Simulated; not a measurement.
## Single-point calculation of W$_{2}$O$_{6}$

System: W$_{2}$O$_{6}$, multiplicity 3.
Method: UKS r2SCAN-D4/def2-TZVP.

The geometry comes from this level: PBE-D4/def2-SVP.

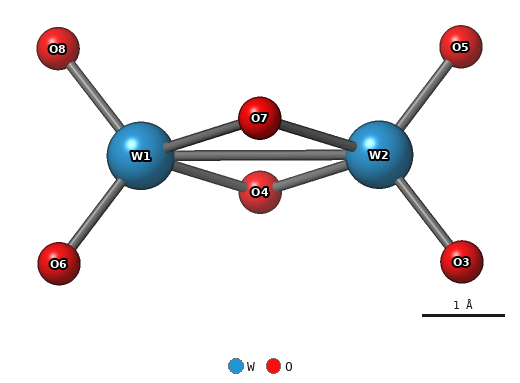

Figure 1. The structure (ball-and-stick view, seen at a tilt; atoms are numbered from 1 in the order of the input). Sticks mark near contacts. Bond lengths as drawn: O–W 1.73 to 1.93 Å and W–W 2.92 Å.

The input:
```yaml
crystal:
  periodic: [false, false, false]
  atoms:
    - {symbol: W, position_ang: [0.671834, 1.099743, -0.682859]}
    - {symbol: W, position_ang: [-0.671840, -1.099738, 0.682859]}
    - {symbol: O, position_ang: [-0.829747, -2.716705, 0.076426]}
    - {symbol: O, position_ang: [1.087334, -0.316304, 0.560354]}
    - {symbol: O, position_ang: [-1.442715, -1.003027, 2.233239]}
    - {symbol: O, position_ang: [1.442737, 1.003019, -2.233223]}
    - {symbol: O, position_ang: [-1.087342, 0.316309, -0.560350]}
    - {symbol: O, position_ang: [0.829739, 2.716714, -0.076436]}
basis:
  gaussian: {orbitals: def2-TZVP, initial_orbitals: start.molden}
magnetization: {spin_polarized: true, initial_magnetization: 2}
hamiltonian: {xc: r2scan, dispersion: d4}
scf: {omitted_lower_state_checks: [starts]}
output: {orbitals: {seedname: orbitals}}
```

Run on 4 threads of Arm Neoverse V1, 23 GiB of memory available, shared host.

Command:
```bash
dft run in.yaml --threads 4 --pin off --events-out ev --progress --plain --max-ram 4787MiB
```

What the program printed:
```
Functional definition: r2SCAN
  name "r2SCAN"
  cite "Furness, Kaplan, Ning, Perdew & Sun, J. Phys. Chem. Lett. 11, 8208 (2020) doi:10.1021/acs.jpclett.0c02405"
  cite "Furness, Kaplan, Ning, Perdew & Sun, J. Phys. Chem. Lett. 11, 9248 (2020) doi:10.1021/acs.jpclett.0c03077"
  parent r2scan
  parameter k0 = 0.174
  parameter k1 = 0.065
  parameter a1 = 4.9479
  exchange = r2scan_x(k0 = k0, k1 = k1, a1 = a1)
  correlation = r2scan_c
these checks for a lower state are left out or cut short: starts
1554 factors; their error is unknown
mean field evaluation 1: about -15942.4269 eV, gradient 5.4e0 eV
mean field evaluation 2: about -15942.5057 eV, gradient 5.6e0 eV
mean field evaluation 4: about -15942.7628 eV, gradient 2.1e0 eV
mean field evaluation 8: about -15942.7884 eV, gradient 3.4e-3 eV
mean field -15942.78840646 eV, -585.8866675272 hartree, gradient 2.0e-5 eV, S^2 2.018101; 0 other end points of the search recorded, 0 dependent functions left out
reference -15942.78842337 eV, -585.8866681487 hartree; 39, 37 occupied and 227, 229 virtual orbitals, 1554 factors
Total energy: -15942.86125311 eV, -585.8893445924 hartree
Checks for a lower state left out: starts
```

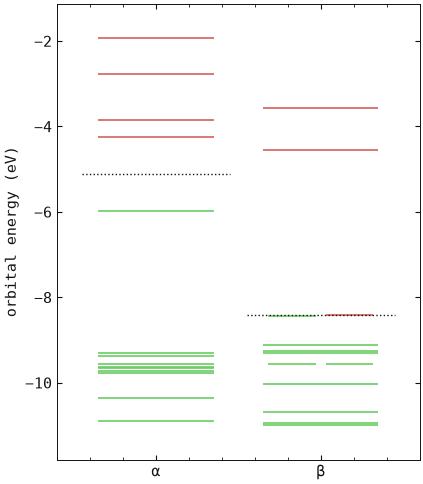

Figure 2. Orbital energies near the frontier for α and β spins; the dotted line parts filled from empty levels, and levels within 0.02 eV of each other stand side by side. α: highest filled −5.99 eV, lowest empty −4.24 eV, 1.75 eV apart; β: highest filled −8.43 eV, lowest empty −8.41 eV, 0.02 eV apart.

Results in brief:

```json
{"quantity": "outcome", "value": "converged"}
{"quantity": "total energy", "value": "−15942.8613 eV"}
{"quantity": "mean-field energy", "value": "−15942.7884 eV"}
{"quantity": "dispersion energy", "value": "−0.0728 eV"}
{"quantity": "⟨S²⟩", "value": "2.018"}
{"quantity": "SCF solution under orbital rotations", "value": "stable"}
{"quantity": "HOMO (either spin)", "value": "−5.99 eV"}
{"quantity": "LUMO (either spin)", "value": "−8.41 eV"}
{"quantity": "wall time", "value": "29 s (CPU time 1.8 min)"}
{"quantity": "peak memory", "value": "0.59 GiB"}
```
